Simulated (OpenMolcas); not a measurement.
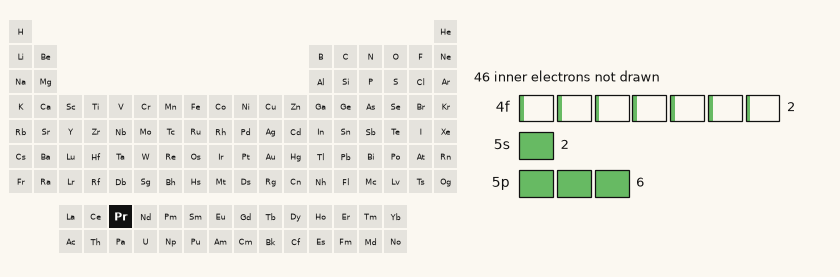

Left, the place of praseodymium in the periodic table; right, the outer shells of the leading configuration of the lowest level: a box for each of the 2l + 1 orbitals, shaded by the share of the shell that is filled, with the electron count at the right.

Run report: Pr³⁺, multiconfigurational calculation

- system: Pr³⁺, among 4 point charges of −1 e at 2.66 Å, tetrahedron (Td), whose field is part of the energies.
- method: state-averaged CASSCF, active space 2 electrons in the shell 4f, basis ANO-RCC-VDZP, DKH2 scalar Hamiltonian, spin-orbit coupling by RASSI with atomic mean-field integrals (OpenMolcas)

Input file:
```
&GATEWAY
Coord
1

Pr 0.0 0.0 0.0
Basis=ANO-RCC-VDZP
Group=NoSym
NoMove
AngMom=0.0 0.0 0.0
AMFI
XField
4 Angstrom 0
1.535752 1.535752 1.535752 -1.000000
1.535752 -1.535752 -1.535752 -1.000000
-1.535752 1.535752 -1.535752 -1.000000
-1.535752 -1.535752 1.535752 -1.000000
&SEWARD
&RASSCF
FileOrb=start.orb
Symmetry=1
Spin=3
nActEl=2 0 0
Inactive=27
Ras2=7
CIRoot=21 21 1
SDav=21
CIMx=300
Iter=120 100
PrWF=0.3
OrbListing=Nothing
MaxOrb=0
>>> COPY $Project.JobIph JOB001
&RASSCF
FileOrb=start.orb
Symmetry=1
Spin=1
nActEl=2 0 0
Inactive=27
Ras2=7
CIRoot=28 28 1
SDav=28
CIMx=300
Iter=120 100
PrWF=0.3
OrbListing=Nothing
MaxOrb=0
CIOnly
>>> COPY $Project.JobIph JOB002
&RASSI
NrOfJobIphs=2 21 27
1 2 3 4 5 6 7 8 9 10 11 12 13 14 15 16 17 18 19 20 21
1 2 3 4 5 6 7 8 9 10 11 12 13 14 15 16 17 18 19 20 21 22 23 24 25 26 27
IphNames
JOB001
JOB002
EJob
SpinOrbit
DIPRint=1.0
SOCoupling=1000.0
Subsets=2
Property=9
'ANGMOM' 1 'ANGMOM' 2 'ANGMOM' 3 'MLTPL  1' 1 'MLTPL  1' 2 'MLTPL  1' 3
'AMFI' 1 'AMFI' 2 'AMFI' 3
SOProperty=3
'ANGMOM' 1 'ANGMOM' 2 'ANGMOM' 3
```

The file start.orb holds starting orbitals from an earlier step. A driver script formed the levels outside the program, from RASSI's spin-orbit matrix and the active-space energies, averaged over the components of each term or state.

Run as:
```bash
OMP_NUM_THREADS=1 MOLCAS_MEM=2252 MOLCAS_PROJECT=a pymolcas a.inp > a.log  # once for each step of the input, in one work folder
```

The program's output (extracts):
```
--- SEWARD ---
Basis set label: PR.ANO-RCC...7S6P4D2F1G.

      Electronic valence basis set:
      ------------------
      Associated Effective Charge  59.000000 au
      Associated Actual Charge     59.000000 au
      Nuclear Model: Point charge

      Shell  nPrim  nBasis  Cartesian Spherical Contaminant
         s      25       7        X
         p      22       6        X
         d      15       4                 X
         f      11       2                 X
         g       4       1                 X
                  Relativistic Douglas-Kroll-Hess integrals:
                    - DKH order of Hamiltonian: 2
                    - DKH order of Properties : 0
                  Atomic mean-field integrals
--- RASSCF ---
Wave function specifications:
      -----------------------------

      Number of closed shell electrons          54
      Number of electrons in active shells       2
      Max number of holes in RAS1 space          0
      Max nr of electrons in RAS3 space          0
      Number of inactive orbitals               27
      Number of active orbitals                  7
      Number of secondary orbitals              34
      Spin quantum number                      1.0
      State symmetry                             1
Orbital specifications:
      -----------------------

      Symmetry species                           1
                                                 a
      Frozen orbitals                            0
      Inactive orbitals                         27
      Active orbitals                            7
      RAS1 orbitals                              0
      RAS2 orbitals                              7
      RAS3 orbitals                              0
      Secondary orbitals                        34
      Deleted orbitals                           0
      Number of basis functions                 68
      Number of CSFs                            21
      Number of root(s) required                21
      Iter CI   SX   CI       RASSCF       Energy    max ROT     max BLB   max BLB  Level Ln srch  Step   QN
          iter iter root      energy       change     param      element    value   shift minimum  type update
 Nr of preliminary CI iterations:   1
      Total energies have been shifted. Add                -9000.00 au
        1   1    6    0  -230.78871114    0.00E+00  -7.42E-02   27  42 1 -1.75E-01*  0.41   0.00    SX    NO
        2   1    6    0  -230.84196734   -5.33E-02* -2.38E-02   21  50 1  5.13E-02*  0.57   0.00    SX    NO
        3   1    5    0  -230.84586981   -3.90E-03* -3.39E-03   27  39 1  1.35E-02*  0.53   0.00    SX    NO
        4   1    5    0  -230.84620395   -3.34E-04* -1.74E-03   27  39 1  3.54E-03*  0.54   0.00    SX    NO
        5   1    5    0  -230.84624474   -4.08E-05* -6.95E-04   27  39 1  1.69E-03*  0.54   1.29    QN   YES
        6   1    4    0  -230.84625293   -8.19E-06*  1.51E-04   27  43 1  3.88E-04*  0.54   1.10    QN   YES
        7   1    4    0  -230.84625325   -3.28E-07*  7.12E-05   27  43 1  1.38E-04*  0.54   1.47    LS   YES
        8   1    4    0  -230.84625329   -3.73E-08* -4.65E-05   26  38 1 -1.57E-04*  0.54   1.00    QN   YES
        9   1    3    0  -230.84625332   -3.30E-08*  1.58E-05   25  37 1 -4.03E-05   0.54   1.32    QN   YES
       10   1    3    0  -230.84625333   -2.33E-09   2.30E-06   24  35 1  3.49E-06   0.54   1.02    QN   YES
      Convergence after 10 iterations
       11   1    3    0  -230.84625333   -1.64E-11   2.30E-06   24  35 1  1.18E-06   0.54   1.02    QN   YES
      Natural orbitals and occupation numbers for root  1
      sym 1:   0.643743  -0.000000   0.061881   0.643743   0.294376   0.294376   0.061881
      Natural orbitals and occupation numbers for root  2
      sym 1:   0.352817   0.352817   0.616565  -0.000000   0.616565   0.030617   0.030617
      Natural orbitals and occupation numbers for root  3
      sym 1:   0.617394  -0.000000   0.350759   0.617394   0.031847   0.350759   0.031847
::    RASSCF root number  1 Total energy:  -9230.87373893
::    RASSCF root number  2 Total energy:  -9230.87373893
::    RASSCF root number  3 Total energy:  -9230.87373893
::    RASSCF root number  4 Total energy:  -9230.87369821
::    RASSCF root number  5 Total energy:  -9230.87369821
::    RASSCF root number  6 Total energy:  -9230.87333821
::    RASSCF root number  7 Total energy:  -9230.87333821
::    RASSCF root number  8 Total energy:  -9230.87333821
::    RASSCF root number  9 Total energy:  -9230.87330312
::    RASSCF root number 10 Total energy:  -9230.87330312
::    RASSCF root number 11 Total energy:  -9230.87330312
::    RASSCF root number 12 Total energy:  -9230.84651532
::    RASSCF root number 13 Total energy:  -9230.84627449
::    RASSCF root number 14 Total energy:  -9230.84627449
::    RASSCF root number 15 Total energy:  -9230.84627449
::    RASSCF root number 16 Total energy:  -9230.84613992
::    RASSCF root number 17 Total energy:  -9230.84613992
::    RASSCF root number 18 Total energy:  -9230.84613992
::    RASSCF root number 19 Total energy:  -9230.74634137
::    RASSCF root number 20 Total energy:  -9230.74634137
::    RASSCF root number 21 Total energy:  -9230.74634137
--- RASSCF ---
Wave function specifications:
      -----------------------------

      Number of closed shell electrons          54
      Number of electrons in active shells       2
      Max number of holes in RAS1 space          0
      Max nr of electrons in RAS3 space          0
      Number of inactive orbitals               27
      Number of active orbitals                  7
      Number of secondary orbitals              34
      Spin quantum number                      0.0
      State symmetry                             1
Orbital specifications:
      -----------------------

      Symmetry species                           1
                                                 a
      Frozen orbitals                            0
      Inactive orbitals                         27
      Active orbitals                            7
      RAS1 orbitals                              0
      RAS2 orbitals                              7
      RAS3 orbitals                              0
      Secondary orbitals                        34
      Deleted orbitals                           0
      Number of basis functions                 68
      Number of CSFs                            28
      Number of root(s) required                28
      Iter CI   SX   CI       RASSCF       Energy    max ROT     max BLB   max BLB  Level Ln srch  Step   QN
          iter iter root      energy       change     param      element    value   shift minimum  type update
 Nr of preliminary CI iterations:   1
        1   1    0    0 -9230.78218078    0.00E+00   0.00E+00   32  57 1 -4.93E-03*  0.00   0.00    SX    NO
      Natural orbitals and occupation numbers for root  1
      sym 1:   0.814120   0.011838   0.005875   0.722387   0.161293   0.282433   0.002054
      Natural orbitals and occupation numbers for root  2
      sym 1:   0.001856   0.855943   0.557234   0.465226   0.017424   0.013597   0.088719
      Natural orbitals and occupation numbers for root  3
      sym 1:   0.003710   0.015355   0.661791   0.352778   0.120436   0.006604   0.839325
::    RASSCF root number  1 Total energy:  -9230.84271078
::    RASSCF root number  2 Total energy:  -9230.84271078
::    RASSCF root number  3 Total energy:  -9230.84271078
::    RASSCF root number  4 Total energy:  -9230.84248738
::    RASSCF root number  5 Total energy:  -9230.84248738
::    RASSCF root number  6 Total energy:  -9230.84232238
::    RASSCF root number  7 Total energy:  -9230.84232238
::    RASSCF root number  8 Total energy:  -9230.84232238
::    RASSCF root number  9 Total energy:  -9230.84209313
::    RASSCF root number 10 Total energy:  -9230.77778024
::    RASSCF root number 11 Total energy:  -9230.77778024
::    RASSCF root number 12 Total energy:  -9230.77722983
::    RASSCF root number 13 Total energy:  -9230.77722983
::    RASSCF root number 14 Total energy:  -9230.77722983
::    RASSCF root number 15 Total energy:  -9230.75740551
::    RASSCF root number 16 Total energy:  -9230.75740551
::    RASSCF root number 17 Total energy:  -9230.75737508
::    RASSCF root number 18 Total energy:  -9230.75737508
::    RASSCF root number 19 Total energy:  -9230.75737508
::    RASSCF root number 20 Total energy:  -9230.75729060
::    RASSCF root number 21 Total energy:  -9230.75685165
::    RASSCF root number 22 Total energy:  -9230.75685165
::    RASSCF root number 23 Total energy:  -9230.75685165
::    RASSCF root number 24 Total energy:  -9230.75674966
::    RASSCF root number 25 Total energy:  -9230.75674966
::    RASSCF root number 26 Total energy:  -9230.75674966
::    RASSCF root number 27 Total energy:  -9230.75665278
::    RASSCF root number 28 Total energy:  -9230.58996105
--- RASSI ---
SPIN-FREE ENERGIES:
  (Shifted by EMIN (a.u.) =      -9230.8737389267)

 SF State       Relative EMIN(au)   Rel lowest level(eV)    D:o, cm**(-1)      L_eff

     1             0.0000000000        0.0000000000              0.0000         5.0
     2             0.0000000000        0.0000000000              0.0000         5.0
     3             0.0000000000        0.0000000000              0.0000         5.0
     4             0.0000407145        0.0011078982              8.9358         5.0
     5             0.0000407145        0.0011078982              8.9358         5.0
     6             0.0004007210        0.0109041752             87.9481         5.0
     7             0.0004007210        0.0109041752             87.9481         5.0
     8             0.0004007210        0.0109041752             87.9481         5.0
     9             0.0004358021        0.0118587786             95.6475         5.0
    10             0.0004358021        0.0118587786             95.6475         5.0
    11             0.0004358021        0.0118587786             95.6475         5.0
    12             0.0272236104        0.7407921782           5974.8919         3.0
    13             0.0274644357        0.7473453676           6027.7469         3.0
    14             0.0274644357        0.7473453676           6027.7469         3.0
    15             0.0274644357        0.7473453676           6027.7469         3.0
    16             0.0275990040        0.7510071588           6057.2812         3.0
    17             0.0275990040        0.7510071588           6057.2812         3.0
    18             0.0275990040        0.7510071588           6057.2812         3.0
    22             0.0310281510        0.8443190022           6809.8920         4.0
    23             0.0310281510        0.8443190022           6809.8920         4.0
    24             0.0310281510        0.8443190022           6809.8920         4.0
    25             0.0312515423        0.8503977895           6858.9207         4.0
    26             0.0312515423        0.8503977895           6858.9207         4.0
    27             0.0314165433        0.8548876954           6895.1343         4.0
    28             0.0314165433        0.8548876954           6895.1343         4.0
    29             0.0314165433        0.8548876954           6895.1343         4.0
    30             0.0316457996        0.8611260762           6945.4502         4.0
    31             0.0959586913        2.6111690134          21060.4984         2.0
    32             0.0959586913        2.6111690134          21060.4984         2.0
    33             0.0965091007        2.6261464161          21181.2993         2.0
    34             0.0965091007        2.6261464161          21181.2993         2.0
    35             0.0965091007        2.6261464161          21181.2993         2.0
    36             0.1163334211        3.1655936545          25532.2347         6.0
    37             0.1163334211        3.1655936545          25532.2347         6.0
    38             0.1163638511        3.1664216977          25538.9133         6.0
    39             0.1163638511        3.1664216977          25538.9133         6.0
    40             0.1163638511        3.1664216977          25538.9133         6.0
    41             0.1164483246        3.1687203375          25557.4531         6.0
    42             0.1168872779        3.1806648650          25653.7922         6.0
    43             0.1168872779        3.1806648650          25653.7922         6.0
Eigenvalues of complex Hamiltonian:
   -----------------------------------
  (Shifted by EMIN (a.u.) =      -9230.8737389267)

 SO State       Relative EMIN(au)   Rel lowest level(eV)    D:o, cm**(-1)     J-value

     1            -0.0122253742        0.0000000000              0.0000         3.0
     2            -0.0122253742        0.0000000000              0.0000         3.5
     3            -0.0122253742        0.0000000000              0.0000         3.0
     4            -0.0119523647        0.0074289663             59.9187         3.0
     5            -0.0119523647        0.0074289663             59.9187         3.4
     6            -0.0118939826        0.0090176248             72.7320         1.7
     7            -0.0118939826        0.0090176249             72.7320         3.7
     8            -0.0118939826        0.0090176249             72.7320         3.7
     9            -0.0118144413        0.0111820543             90.1894         3.2
    10            -0.0017746808        0.2843778547           2293.6621         4.2
    11            -0.0017746808        0.2843778547           2293.6621         3.5
    12            -0.0017746808        0.2843778546           2293.6621         4.2
    13            -0.0017424700        0.2852543549           2300.7315         3.3
    14            -0.0017424700        0.2852543550           2300.7315         4.6
    15            -0.0015342989        0.2909189786           2346.4198         3.9
    16            -0.0015342989        0.2909189786           2346.4198         3.7
    17            -0.0015342989        0.2909189787           2346.4198         4.4
    18            -0.0014808567        0.2923732148           2358.1490         3.7
    19            -0.0014808567        0.2923732149           2358.1490         4.7
    20            -0.0014808567        0.2923732147           2358.1490         3.5
    21             0.0091100172        0.5805655749           4682.5772         4.8
    22             0.0091646532        0.5820522967           4694.5684         4.9
    23             0.0091646532        0.5820522966           4694.5684         4.7
    24             0.0091646532        0.5820522966           4694.5684         4.8
    25             0.0092148010        0.5834168883           4705.5745         4.4
    26             0.0092148010        0.5834168884           4705.5745         5.5
    27             0.0092148010        0.5834168884           4705.5745         4.5
    28             0.0094994122        0.5911615531           4768.0395         4.8
    29             0.0095187269        0.5916871340           4772.2786         5.7
    30             0.0095187269        0.5916871340           4772.2786         5.7
    31             0.0095187269        0.5916871339           4772.2786         2.2
    32             0.0095266403        0.5919024680           4774.0154         3.8
    33             0.0095266403        0.5919024681           4774.0154         5.7
    34             0.0189343187        0.8478984382           6838.7621         1.1
    35             0.0189343187        0.8478984383           6838.7621         1.8
    36             0.0189343187        0.8478984382           6838.7621         1.8
    37             0.0190295482        0.8504897663           6859.6626         1.9
    38             0.0190295482        0.8504897663           6859.6626         1.2
    39             0.0254404853        1.0249402519           8266.7006         2.8
    40             0.0254404853        1.0249402519           8266.7006         2.8
    41             0.0254404853        1.0249402519           8266.7006         3.2
Weights of the five most important spin-orbit-free states for each spin-orbit state.

 SO State  Total energy (au)           Spin-free states, spin, and weights
 -------------------------------------------------------------------------------------------------------
    1        -0.012225       5 1.0  0.3428    3 1.0  0.2826    2 1.0  0.2651    1 1.0  0.0553    4 1.0  0.0279
    2        -0.012225       1 1.0  0.2885    3 1.0  0.2847    4 1.0  0.2248    5 1.0  0.1458    2 1.0  0.0298
    3        -0.012225       2 1.0  0.3081    4 1.0  0.3032    1 1.0  0.2592    5 1.0  0.0674    3 1.0  0.0357
    4        -0.011952       6 1.0  0.3378    2 1.0  0.1268    7 1.0  0.1054    3 1.0  0.1043    8 1.0  0.1038
    5        -0.011952       8 1.0  0.2608    7 1.0  0.2593    1 1.0  0.1382    3 1.0  0.0814    9 1.0  0.0693
    6        -0.011894       9 1.0  0.1818   11 1.0  0.1748    6 1.0  0.1601    7 1.0  0.1334    8 1.0  0.1279
    7        -0.011894      10 1.0  0.1762    9 1.0  0.1648    8 1.0  0.1495    6 1.0  0.1411    7 1.0  0.1308
    8        -0.011894      10 1.0  0.1804   11 1.0  0.1662    7 1.0  0.1572    8 1.0  0.1440    6 1.0  0.1202
    9        -0.011814      10 1.0  0.3155    9 1.0  0.3155   11 1.0  0.3155   30 0.0  0.0249    3 1.0  0.0093
   10        -0.001775       5 1.0  0.4062    2 1.0  0.1879    1 1.0  0.1507    4 1.0  0.0608    6 1.0  0.0532
   11        -0.001775       5 1.0  0.2768    4 1.0  0.1901    3 1.0  0.1885    1 1.0  0.1789    6 1.0  0.0518
   12        -0.001775       4 1.0  0.4495    2 1.0  0.1795    3 1.0  0.1501    8 1.0  0.0534    7 1.0  0.0516
```

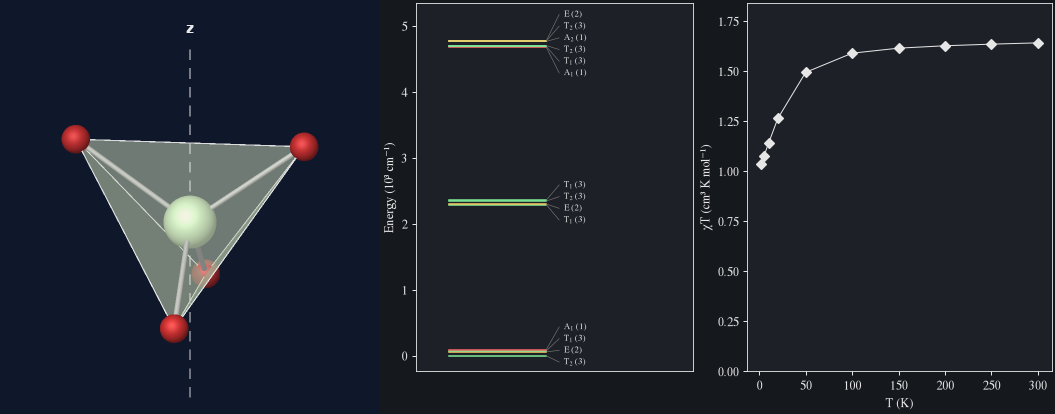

Pr³⁺ (4f²) among 4 point charges of −1 e at 2.66 Å, arranged as: tetrahedron (Td), with its levels and susceptibility. Labels give the representation in O, Td, D4 or D3 as the site allows (double group for half-integer spin) where it could be assigned and, in brackets, the degeneracy; spin-free states, where drawn, share the zero of the spin-orbit levels. Powder susceptibility by Van Vleck's formula. The ground level is T₂, 3-fold degenerate, 97 % from states of spin multiplicity 3 (of the 28 states of multiplicity 1, 27 enter the spin-orbit step), effective J = 4.00, with |mJ| = 3 the largest share (58 %). The next level lies at 60 cm⁻¹ (E). The lowest J multiplet spreads over 90 cm⁻¹. χT is 1.04 cm³ K mol⁻¹ at 2 K and 1.64 at 300 K, an effective moment of 3.62 μB.

Results in brief:

| quantity | value |
| --- | --- |
| outcome | converged |
| energy of the lowest spin-free term | −9230.87374 hartree |
| energy of the lowest spin-orbit level | −9230.88596 hartree |
| largest spread among components of a term | 0.0 cm⁻¹ |
| hardware | 1 thread of Arm Neoverse V1, 24 GiB of memory available, shared host |
| wall time | 11 s |

Remarks:

Without dynamic correlation the splittings between terms come out too large, often by 20 to 50 %. Caveats: point charges have no covalency.
